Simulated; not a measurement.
# Which axis? Three views of KIO₃

KIO₃, trigonal, space group R3c (No. 161), a = 6.197 Å and c = 15.479 Å. This is the relaxed structure, by PBEsol.

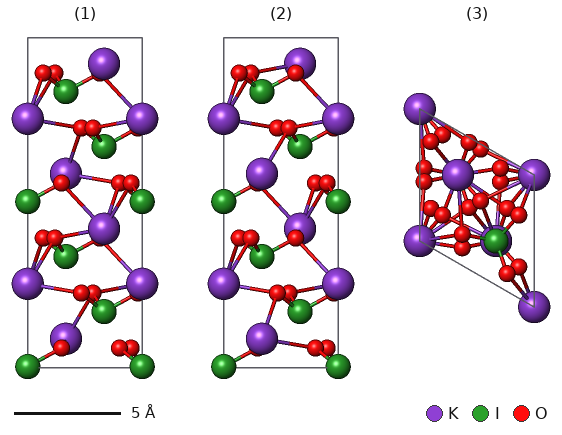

## Exercises

1. Which panel looks down c?

## Answers

1. Panel (3). Down c the outline of a hexagonal cell is a rhombus with angles of 60° and 120°, 6.20 Å on a side. The other two show rectangles of 5.37 by 15.48 Å, since a and b make an angle of 120° and so one of them is seen foreshortened.

Atoms that lie behind one another merge in such a view: the 42 balls drawn show at 34 places down a, 34 places down b and 24 places down c.

The structure is taken as given: this run doesn't tell whether it is the form that the compound takes at room conditions.

Measured cost: 36 s on 4 threads of Arm Neoverse V1, shared host (cell relaxation, PBEsol, KIO3, 10 atoms, k-mesh 5×5×5, cutoff 420 eV).
